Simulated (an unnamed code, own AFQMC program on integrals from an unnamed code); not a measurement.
# AlN (triplet): AFQMC on the coupled-cluster ladder at distance Al1–N2 = 1.604 Å, 6-31G

Aim: compute AlN (triplet) with auxiliary-field quantum Monte Carlo on the same integrals as coupled cluster, and set the energies side by side.

Computed with the unnamed code, Gaussian basis, and an in-house AFQMC program on its integrals; all values are calculated. Level: 6-31G, frozen cores.

To be run: Full CI; PBE (unrestricted); r2SCAN (unrestricted); PBE0 (unrestricted); B3LYP (unrestricted); wB97M-V (unrestricted); B2PLYP (unrestricted); CCSD(T) on UHF; Full CI; Full CI (quintet); CCSDT(Q) on UHF; CCSDTQ on UHF; Phaseless AFQMC, CISD trial on UHF; Phaseless AFQMC, single-determinant trial on UHF; Free-projection AFQMC, CISD trial on UHF; Phaseless AFQMC, first-order trial on UHF.

2 further runs of the same task are left out: 2 that didn't finish.

## Step 1: What is computed

The geometry derives from a PBE0/def2-TZVP stationary point (not a proven minimum). One bond is set to the value named and the two fragments are kept rigid.

2 atoms, charge 0, spin multiplicity 3.

Atoms are counted from 1 here; the program's logs count them from 0.

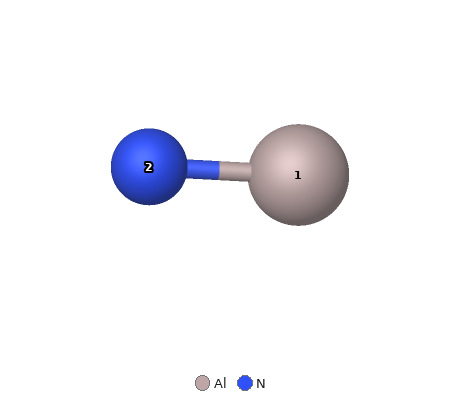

The geometry (aluminium light grey, nitrogen blue); atoms are numbered from 1 in the order of the file.

Coordinates:

```xyz
2
AlN
Al    0.00000    0.00000    0.00000
N     0.00000    0.00000    1.60400
```

## Step 2: Full CI

Input file in.yaml:

```yaml
crystal:
  periodic: [false, false, false]
  atoms:
    - {symbol: Al, position_ang: [0.000000, 0.000000, 0.000000]}
    - {symbol: N, position_ang: [0.000000, 0.000000, 1.604000]}
basis:
  gaussian: {orbitals: 6-31G}
magnetization: {spin_polarized: false, initial_magnetization: 2}
correlation: {method: fci, electrons: outside_noble_gas}
```

The run is started by

```bash
$ dft run in.yaml --threads 1 --pin off --events-out ev --progress --plain --max-ram 24576MiB --backend cuda --devices 0, --max-vram 18GiB
```

Output, cut to the lines that bear on the results:

```text
Functional definition: HF
  name "HF"
  cite "Fock, Z. Phys. 61, 126 (1930) doi:10.1007/BF01340294"
  parent pbe
[...]
457 factors; integrals over basis functions are off by at most 6.1e-8 eV
[...]
mean field -8059.69933002 eV, -296.1884873177 hartree, gradient 3.1e-6 eV, S^2 2.000000; 15 other end points of the search recorded, 0 dependent functions left out
[...]
determinant -8059.69933002 eV, -296.1884873177 hartree, with singles and doubles -8063.02843651 eV, -296.3108297248 hartree
determinant -8057.87540789 eV, -296.1214594159 hartree, with singles and doubles -8061.79360686 eV, -296.2654505720 hartree
6 core orbitals not correlated: weight in the atoms' cores, before any rotation towards them, 1.000 or more for the frozen orbitals, at most 0.000 for the correlated occupied ones
reference -8059.69933002 eV, -296.1884873177 hartree; 5, 3 occupied and 11, 13 virtual orbitals, 457 factors
state -8063.19086273 eV, -296.3167987782 hartree
Total energy: -8063.19086273 eV, -296.3167987782 hartree
```

It took 8.5 s on 1 × NVIDIA H100 80GB HBM3 with 1 thread of AMD EPYC 7R13 (Zen 3), shared host; peak host memory 0.79 GiB.

From the report: 827,904 determinants, symmetry B2.

## Step 3: PBE (unrestricted)

Input file in.yaml:

```yaml
crystal:
  periodic: [false, false, false]
  atoms:
    - {symbol: Al, position_ang: [0.000000, 0.000000, 0.000000]}
    - {symbol: N, position_ang: [0.000000, 0.000000, 1.604000]}
basis:
  gaussian: {orbitals: 6-31G}
magnetization: {spin_polarized: true, initial_magnetization: 2}
hamiltonian: {xc: {name: PBE}}
output: {orbitals: {seedname: orbitals}}
```

The run is started by

```bash
$ dft run in.yaml --threads 1 --pin off --events-out ev --progress --plain --max-ram 8192MiB --backend cpu
```

Output:

```text
Functional definition: PBE
  name "PBE"
  cite "Perdew, Burke & Ernzerhof, Phys. Rev. Lett. 77, 3865 (1996) doi:10.1103/PhysRevLett.77.3865"
  parent pbe
  parameter kappa = 0.804
  parameter beta = 0.06672455060314922
  exchange = pbe_x(kappa = kappa, mu = beta*pi^2/3)
  correlation = pbe_c(beta = beta)
273 factors; integrals over basis functions are off by at most 1.1e-4 eV
mean field evaluation 1: about -8064.2160 eV, gradient 4.3e1 eV
mean field evaluation 2: about -7947.2064 eV, gradient 9.3e1 eV
mean field evaluation 4: about -8074.1711 eV, gradient 1.4e1 eV
mean field evaluation 8: about -8075.6320 eV, gradient 2.6e-1 eV
mean field evaluation 16: about -8075.6304 eV, gradient 7.3e-6 eV
mean field evaluation 32: about -8075.6304 eV, gradient 1.2e-5 eV
mean field evaluation 64: about -8074.4471 eV, gradient 1.9e-2 eV
mean field -8075.63044521 eV, -296.7739450027 hartree, gradient 1.0e-5 eV, S^2 2.006580; 8 other end points of the search recorded, 0 dependent functions left out
reference -8075.63047585 eV, -296.7739461286 hartree; 11, 9 occupied and 11, 13 virtual orbitals, 273 factors
Total energy: -8075.63047585 eV, -296.7739461286 hartree
```

Run time: 1.3 s. Hardware: 1 thread of AMD EPYC 7R13 (Zen 3), shared host; peak memory 0.73 GiB.

From the report: ⟨S²⟩ of the determinant 2.007 (pure triplet: 2.00).

## Step 4: r2SCAN (unrestricted)

in.yaml, as its differences from that of step 3:

```diff
@@ -8,3 +8,2 @@
 magnetization: {spin_polarized: true, initial_magnetization: 2}
-hamiltonian: {xc: {name: PBE}}
-output: {orbitals: {seedname: orbitals}}
+hamiltonian: {xc: {name: r2SCAN}}
```

Launched as before.

Output, cut to the lines that bear on the results:

```text
Functional definition: r2SCAN
  name "r2SCAN"
  cite "Furness, Kaplan, Ning, Perdew & Sun, J. Phys. Chem. Lett. 11, 8208 (2020) doi:10.1021/acs.jpclett.0c02405"
  cite "Furness, Kaplan, Ning, Perdew & Sun, J. Phys. Chem. Lett. 11, 9248 (2020) doi:10.1021/acs.jpclett.0c03077"
  parent r2scan
[...]
273 factors; integrals over basis functions are off by at most 1.1e-4 eV
[...]
mean field -8079.42819186 eV, -296.9135096178 hartree, gradient 6.7e-6 eV, S^2 2.015658; 6 other end points of the search recorded, 0 dependent functions left out
reference -8079.42820490 eV, -296.9135100968 hartree; 11, 9 occupied and 11, 13 virtual orbitals, 273 factors
Total energy: -8079.42820490 eV, -296.9135100968 hartree
```

Wall time 2.1 s (1 thread of AMD EPYC 7R13 (Zen 3), shared host); peak memory 0.73 GiB.

From the report: ⟨S²⟩ of the determinant 2.016 (pure triplet: 2.00).

## Step 5: PBE0 (unrestricted)

in.yaml, as its differences from that of step 4:

```diff
@@ -8,2 +8,3 @@
 magnetization: {spin_polarized: true, initial_magnetization: 2}
-hamiltonian: {xc: {name: r2SCAN}}
+hamiltonian: {xc: {name: PBE0}}
+output: {orbitals: {seedname: orbitals}}
```

The command is unchanged.

Output:

```text
Functional definition: PBE0
  name "PBE0"
  cite "Adamo & Barone, J. Chem. Phys. 110, 6158 (1999) doi:10.1063/1.478522"
  cite "Perdew, Burke & Ernzerhof, Phys. Rev. Lett. 77, 3865 (1996) doi:10.1103/PhysRevLett.77.3865"
  parent pbe
  parameter a = 0.25
  parameter kappa = 0.804
  parameter beta = 0.06672455060314922
  exchange = (1 - a)*pbe_x(kappa = kappa, mu = beta*pi^2/3) + a*exact_x
  correlation = pbe_c(beta = beta)
273 factors; integrals over basis functions are off by at most 1.1e-4 eV
mean field evaluation 1: about -8068.0085 eV, gradient 3.6e1 eV
mean field evaluation 2: about -8006.8643 eV, gradient 8.7e1 eV
mean field evaluation 4: about -8075.9250 eV, gradient 3.7e0 eV
mean field evaluation 8: about -8076.0734 eV, gradient 9.0e-2 eV
mean field evaluation 16: about -8076.0735 eV, gradient 8.4e-5 eV
mean field -8076.07354448 eV, -296.7902286002 hartree, gradient 3.1e-5 eV, S^2 2.015161; 2 other end points of the search recorded, 0 dependent functions left out
reference -8076.07356722 eV, -296.7902294360 hartree; 11, 9 occupied and 11, 13 virtual orbitals, 273 factors
Total energy: -8076.07356722 eV, -296.7902294360 hartree
```

Wall time 0.57 s (1 thread of AMD EPYC 7R13 (Zen 3), shared host); peak memory 0.73 GiB.

From the report: ⟨S²⟩ of the determinant 2.015 (pure triplet: 2.00).

## Step 6: B3LYP (unrestricted)

in.yaml, as its differences from that of step 5:

```diff
@@ -8,3 +8,2 @@
 magnetization: {spin_polarized: true, initial_magnetization: 2}
-hamiltonian: {xc: {name: PBE0}}
-output: {orbitals: {seedname: orbitals}}
+hamiltonian: {xc: {name: B3LYP}}
```

Same command.

Output, cut to the lines that bear on the results:

```text
Functional definition: B3LYP
  name "B3LYP"
  cite "Stephens, Devlin, Chabalowski & Frisch, J. Phys. Chem. 98, 11623 (1994) doi:10.1021/j100096a001"
  cite "Becke, Phys. Rev. A 38, 3098 (1988) doi:10.1103/PhysRevA.38.3098"
  cite "Lee, Yang & Parr, Phys. Rev. B 37, 785 (1988) doi:10.1103/PhysRevB.37.785"
  cite "Vosko, Wilk & Nusair, Can. J. Phys. 58, 1200 (1980) doi:10.1139/p80-159"
[...]
273 factors; integrals over basis functions are off by at most 1.1e-4 eV
[...]
mean field -8081.57650016 eV, -296.9924584916 hartree, gradient 9.0e-6 eV, S^2 2.013394; 2 other end points of the search recorded, 0 dependent functions left out
reference -8081.57667380 eV, -296.9924648726 hartree; 11, 9 occupied and 11, 13 virtual orbitals, 273 factors
Total energy: -8081.57667380 eV, -296.9924648726 hartree
```

It took 0.54 s on 1 thread of AMD EPYC 7R13 (Zen 3), shared host; peak memory 0.73 GiB.

From the report: ⟨S²⟩ of the determinant 2.013 (pure triplet: 2.00).

## Step 7: wB97M-V (unrestricted)

in.yaml, as its differences from that of step 6:

```diff
@@ -8,2 +8,3 @@
 magnetization: {spin_polarized: true, initial_magnetization: 2}
-hamiltonian: {xc: {name: B3LYP}}
+hamiltonian: {xc: {name: wB97M-V}}
+output: {orbitals: {seedname: orbitals}}
```

The command is unchanged.

Output, cut to the lines that bear on the results:

```text
Functional definition: wB97M-V
  name "wB97M-V"
  cite "Mardirossian & Head-Gordon, J. Chem. Phys. 144, 214110 (2016) doi:10.1063/1.4952647"
  cite "Becke, J. Chem. Phys. 107, 8554 (1997) doi:10.1063/1.475007"
  cite "Vydrov & Van Voorhis, J. Chem. Phys. 133, 244103 (2010) doi:10.1063/1.3521275"
  # Of w^i u^j: cxij and so on, Table III.
[...]
  gx(w, u) = 1 - cx + cx01*u + cx10*w
  gss(w, u) = css00 + css04*u^4 + css10*w + css20*w^2 + css43*w^4*u^3
  gos(w, u) = cos00 + cos10*w + (cos20 + cos21*u)*w^2 + (cos60 + cos61*u)*w^6
[...]
      + integral(e_c_pw_mod_opposite_spin*gos(b97_w_opposite, b97_u_opposite)) + vv10(b, c)
273 factors; integrals over basis functions are off by at most 1.1e-4 eV
108 factors; integrals over basis functions are off by at most 1.8e-6 eV
[...]
mean field -8080.11943719 eV, -296.9389124150 hartree, gradient 3.2e-5 eV, S^2 2.015745; 1 other end points of the search recorded, 0 dependent functions left out
reference -8080.11947172 eV, -296.9389136841 hartree; 11, 9 occupied and 11, 13 virtual orbitals, 273 factors
Total energy: -8080.11947172 eV, -296.9389136841 hartree
```

Wall time 2.4 s (1 thread of AMD EPYC 7R13 (Zen 3), shared host); peak memory 0.73 GiB.

From the report: ⟨S²⟩ of the determinant 2.016 (pure triplet: 2.00).

## Step 8: B2PLYP (unrestricted)

in.yaml, as its differences from that of step 7:

```diff
@@ -8,3 +8,3 @@
 magnetization: {spin_polarized: true, initial_magnetization: 2}
-hamiltonian: {xc: {name: wB97M-V}}
-output: {orbitals: {seedname: orbitals}}
+hamiltonian: {xc: {name: B2PLYP}}
+correlation: {electrons: outside_noble_gas}
```

Launched as before.

Output, cut to the lines that bear on the results:

```text
Functional definition: B2PLYP
  name "B2PLYP"
  cite "Grimme, J. Chem. Phys. 124, 034108 (2006) doi:10.1063/1.2148954"
  cite "Becke, Phys. Rev. A 38, 3098 (1988) doi:10.1103/PhysRevA.38.3098"
  cite "Lee, Yang & Parr, Phys. Rev. B 37, 785 (1988) doi:10.1103/PhysRevB.37.785"
[...]
273 factors; integrals over basis functions are off by at most 1.1e-4 eV
[...]
mean field -8074.78561083 eV, -296.7428979116 hartree, gradient 6.4e-6 eV, S^2 2.027385; 6 other end points of the search recorded, 0 dependent functions left out
6 core orbitals not correlated: weight in the atoms' cores, before any rotation towards them, 1.000 or more for the frozen orbitals, at most 0.000 for the correlated occupied ones
reference -8074.78571918 eV, -296.7429018936 hartree; 5, 3 occupied and 11, 13 virtual orbitals, 273 factors
second order -3.77373955 eV of doubles, -0.00000000 eV of singles
Total energy: -8075.80462886 eV, -296.7803461336 hartree
```

Wall time 1.2 s (1 thread of AMD EPYC 7R13 (Zen 3), shared host); peak memory 0.73 GiB.

From the report: ⟨S²⟩ of the determinant 2.027 (pure triplet: 2.00).

## Step 9: CCSD(T) on UHF

in.yaml, as its differences from that of step 8:

```diff
@@ -8,3 +8,2 @@
 magnetization: {spin_polarized: true, initial_magnetization: 2}
-hamiltonian: {xc: {name: B2PLYP}}
-correlation: {electrons: outside_noble_gas}
+correlation: {method: ccsd_t, electrons: outside_noble_gas, hamiltonian_folder: ham}
```

The run is started by

```bash
$ dft run in.yaml --threads 1 --pin off --events-out ev --progress --plain --max-ram 24576MiB --backend cuda --devices 0, --max-vram 18GiB
```

Output, cut to the lines that bear on the results:

```text
Functional definition: HF
  name "HF"
  cite "Fock, Z. Phys. 61, 126 (1930) doi:10.1007/BF01340294"
  parent pbe
[...]
273 factors; integrals over basis functions are off by at most 1.1e-4 eV
[...]
mean field -8059.83882484 eV, -296.1936136578 hartree, gradient 3.1e-6 eV, S^2 2.066257; 18 other end points of the search recorded, 0 dependent functions left out
determinant -8059.83882484 eV, -296.1936136578 hartree, with singles and doubles -8062.99985167 eV, -296.3097792514 hartree
determinant -8059.83764698 eV, -296.1935703725 hartree, with singles and doubles -8063.03253886 eV, -296.3109804835 hartree
determinant -8059.55569728 eV, -296.1832089121 hartree, with singles and doubles -8062.22648282 eV, -296.2813584701 hartree
determinant -8057.91987506 eV, -296.1230935543 hartree, with singles and doubles -8061.79201322 eV, -296.2653920068 hartree
determinant -8056.46779457 eV, -296.0697305805 hartree, with singles and doubles -8058.64888084 eV, -296.1498840226 hartree
determinant -8056.34132837 eV, -296.0650830332 hartree, with singles and doubles -8058.95153020 eV, -296.1610061814 hartree
determinant -8059.83882484 eV, -296.1936136578 hartree, with singles and doubles -8063.03435057 eV, -296.3110470624 hartree
determinant -8059.83764698 eV, -296.1935703725 hartree, with singles and doubles -8063.04043921 eV, -296.3112708157 hartree
6 core orbitals not correlated: weight in the atoms' cores, before any rotation towards them, 1.000 or more for the frozen orbitals, at most 0.000 for the correlated occupied ones
reference -8059.83764698 eV, -296.1935703725 hartree; 5, 3 occupied and 11, 13 virtual orbitals, 273 factors
second order -2.35633179 eV of doubles, -0.00000000 eV of singles
cycle   1  -3.20279348 eV  change   -1.3e-6 eV  update   3.3e-6
cycle   2  -3.20279757 eV  change   -4.1e-6 eV  update   2.5e-6
perturbative correction -0.09317921 eV, -0.0034242726 hartree
Total energy: -8063.13362376 eV, -296.3146952850 hartree
```

It took 9 s on 1 × NVIDIA H100 80GB HBM3 with 1 thread of AMD EPYC 7R13 (Zen 3), shared host; peak host memory 0.79 GiB.

From the report: ⟨S²⟩ of the determinant 2.040 (pure triplet: 2.00); correlation -3.2960 eV; T1 0.082; largest double amplitude 0.11.

This run also writes the integrals to the folder ham.

## Step 10: Full CI

Input file in.yaml:

```yaml
hamiltonian:
  integrals:
    folder: ../ham
correlation: {method: fci}
```

Launched as before.

Output:

```text
Functional definition: HF
  name "HF"
  cite "Fock, Z. Phys. 61, 126 (1930) doi:10.1007/BF01340294"
  parent pbe
  exchange = exact_x
  correlation = 0
reference -8059.83764698 eV, -296.1935703725 hartree; 5, 3 occupied and 11, 13 virtual orbitals, 273 factors
state -8063.19140642 eV, -296.3168187586 hartree
Total energy: -8063.19140642 eV, -296.3168187586 hartree
```

It took 7 s on 1 × NVIDIA H100 80GB HBM3 with 1 thread of AMD EPYC 7R13 (Zen 3), shared host; peak host memory 0.73 GiB.

From the report: 611,520 determinants.

## Step 11: Full CI (quintet)

Input file in.yaml:

```yaml
crystal:
  periodic: [false, false, false]
  atoms:
    - {symbol: Al, position_ang: [0.000000, 0.000000, 0.000000]}
    - {symbol: N, position_ang: [0.000000, 0.000000, 1.604000]}
basis:
  gaussian: {orbitals: 6-31G}
magnetization: {spin_polarized: false, initial_magnetization: 4}
correlation: {method: fci, electrons: outside_noble_gas}
```

Launched as before.

Output, cut to the lines that bear on the results:

```text
Functional definition: HF
  name "HF"
  cite "Fock, Z. Phys. 61, 126 (1930) doi:10.1007/BF01340294"
  parent pbe
[...]
457 factors; integrals over basis functions are off by at most 6.1e-8 eV
[...]
mean field -8057.52259788 eV, -296.1084938870 hartree, gradient 2.4e-6 eV, S^2 6.000000; 13 other end points of the search recorded, 0 dependent functions left out
[...]
determinant -8057.52259788 eV, -296.1084938870 hartree, with singles and doubles -8059.68664983 eV, -296.1880213293 hartree
determinant -8056.97376866 eV, -296.0883247852 hartree, with singles and doubles -8059.13560408 eV, -296.1677707717 hartree
6 core orbitals not correlated: weight in the atoms' cores, before any rotation towards them, 1.000 or more for the frozen orbitals, at most 0.000 for the correlated occupied ones
reference -8057.52259788 eV, -296.1084938870 hartree; 6, 2 occupied and 10, 14 virtual orbitals, 457 factors
state -8059.75016543 eV, -296.1903554848 hartree
Total energy: -8059.75016543 eV, -296.1903554848 hartree
```

It took 8 s on 1 × NVIDIA H100 80GB HBM3 with 1 thread of AMD EPYC 7R13 (Zen 3), shared host; peak host memory 0.81 GiB.

From the report: 240,128 determinants, symmetry B2.

## Step 12: CCSDT(Q) on UHF

Input file in.yaml:

```yaml
crystal:
  periodic: [false, false, false]
  atoms:
    - {symbol: Al, position_ang: [0.000000, 0.000000, 0.000000]}
    - {symbol: N, position_ang: [0.000000, 0.000000, 1.604000]}
basis:
  gaussian: {orbitals: 6-31G}
magnetization: {spin_polarized: true, initial_magnetization: 2}
correlation: {method: ccsdt_q, electrons: outside_noble_gas}
```

The command is unchanged.

Output, cut to the lines that bear on the results:

```text
Functional definition: HF
  name "HF"
  cite "Fock, Z. Phys. 61, 126 (1930) doi:10.1007/BF01340294"
  parent pbe
[...]
457 factors; integrals over basis functions are off by at most 6.1e-8 eV
[...]
mean field -8059.83889276 eV, -296.1936161540 hartree, gradient 4.3e-6 eV, S^2 2.066251; 18 other end points of the search recorded, 0 dependent functions left out
determinant -8059.83889276 eV, -296.1936161540 hartree, with singles and doubles -8062.99993253 eV, -296.3097822227 hartree
determinant -8059.83771552 eV, -296.1935728911 hartree, with singles and doubles -8063.03260883 eV, -296.3109830548 hartree
determinant -8059.55575370 eV, -296.1832109852 hartree, with singles and doubles -8062.22654774 eV, -296.2813608560 hartree
determinant -8057.91995517 eV, -296.1230964983 hartree, with singles and doubles -8061.79209053 eV, -296.2653948481 hartree
determinant -8056.46788362 eV, -296.0697338531 hartree, with singles and doubles -8058.64897759 eV, -296.1498875781 hartree
determinant -8056.34142958 eV, -296.0650867527 hartree, with singles and doubles -8058.95163576 eV, -296.1610100605 hartree
determinant -8059.83889276 eV, -296.1936161540 hartree, with singles and doubles -8063.03442385 eV, -296.3110497553 hartree
determinant -8059.83771552 eV, -296.1935728911 hartree, with singles and doubles -8063.04051066 eV, -296.3112734414 hartree
6 core orbitals not correlated: weight in the atoms' cores, before any rotation towards them, 1.000 or more for the frozen orbitals, at most 0.000 for the correlated occupied ones
reference -8059.83771552 eV, -296.1935728911 hartree; 5, 3 occupied and 11, 13 virtual orbitals, 457 factors
second order -2.35634609 eV of doubles, -0.00000000 eV of singles
cycle   1  -2.68454994 eV  change   -3.3e-1 eV  update   9.6e-2
[...]
cycle  23  -3.33488268 eV  change   -2.3e-7 eV  update   4.8e-7
perturbative correction -0.02106729 eV, -0.0007742085 hartree
Total energy: -8063.19366549 eV, -296.3169017777 hartree
```

Wall time 11 s (1 × NVIDIA H100 80GB HBM3 with 1 thread of AMD EPYC 7R13 (Zen 3), shared host); peak host memory 0.8 GiB.

From the report: ⟨S²⟩ of the determinant 2.040 (pure triplet: 2.00); correlation -3.3559 eV; T1 0.087; largest double amplitude 0.13.

## Step 13: CCSDTQ on UHF

in.yaml, as its differences from that of step 12:

```diff
@@ -8,2 +8,2 @@
 magnetization: {spin_polarized: true, initial_magnetization: 2}
-correlation: {method: ccsdt_q, electrons: outside_noble_gas}
+correlation: {method: ccsdtq, electrons: outside_noble_gas}
```

Same command.

Output, cut to the lines that bear on the results:

```text
Functional definition: HF
  name "HF"
  cite "Fock, Z. Phys. 61, 126 (1930) doi:10.1007/BF01340294"
  parent pbe
[...]
457 factors; integrals over basis functions are off by at most 6.1e-8 eV
[...]
mean field -8059.83889276 eV, -296.1936161540 hartree, gradient 4.3e-6 eV, S^2 2.066251; 18 other end points of the search recorded, 0 dependent functions left out
determinant -8059.83889276 eV, -296.1936161540 hartree, with singles and doubles -8062.99993253 eV, -296.3097822227 hartree
determinant -8059.83771552 eV, -296.1935728911 hartree, with singles and doubles -8063.03260883 eV, -296.3109830548 hartree
determinant -8059.55575370 eV, -296.1832109852 hartree, with singles and doubles -8062.22654774 eV, -296.2813608560 hartree
determinant -8057.91995517 eV, -296.1230964983 hartree, with singles and doubles -8061.79209053 eV, -296.2653948481 hartree
determinant -8056.46788362 eV, -296.0697338531 hartree, with singles and doubles -8058.64897759 eV, -296.1498875781 hartree
determinant -8056.34142958 eV, -296.0650867527 hartree, with singles and doubles -8058.95163576 eV, -296.1610100605 hartree
determinant -8059.83889276 eV, -296.1936161540 hartree, with singles and doubles -8063.03442385 eV, -296.3110497553 hartree
determinant -8059.83771552 eV, -296.1935728911 hartree, with singles and doubles -8063.04051066 eV, -296.3112734414 hartree
6 core orbitals not correlated: weight in the atoms' cores, before any rotation towards them, 1.000 or more for the frozen orbitals, at most 0.000 for the correlated occupied ones
reference -8059.83771552 eV, -296.1935728911 hartree; 5, 3 occupied and 11, 13 virtual orbitals, 457 factors
second order -2.35634609 eV of doubles, -0.00000000 eV of singles
cycle   1  -2.68455057 eV  change   -3.3e-1 eV  update   9.6e-2
[...]
cycle  28  -3.35270315 eV  change   -4.1e-7 eV  update   6.9e-7
Total energy: -8063.19041867 eV, -296.3167824594 hartree
```

Run time: 26 s. Hardware: 1 × NVIDIA H100 80GB HBM3 with 1 thread of AMD EPYC 7R13 (Zen 3), shared host; peak host memory 0.84 GiB.

From the report: ⟨S²⟩ of the determinant 2.040 (pure triplet: 2.00); correlation -3.3527 eV; T1 0.089; largest double amplitude 0.13.

(Continued in part 2 of 2.)
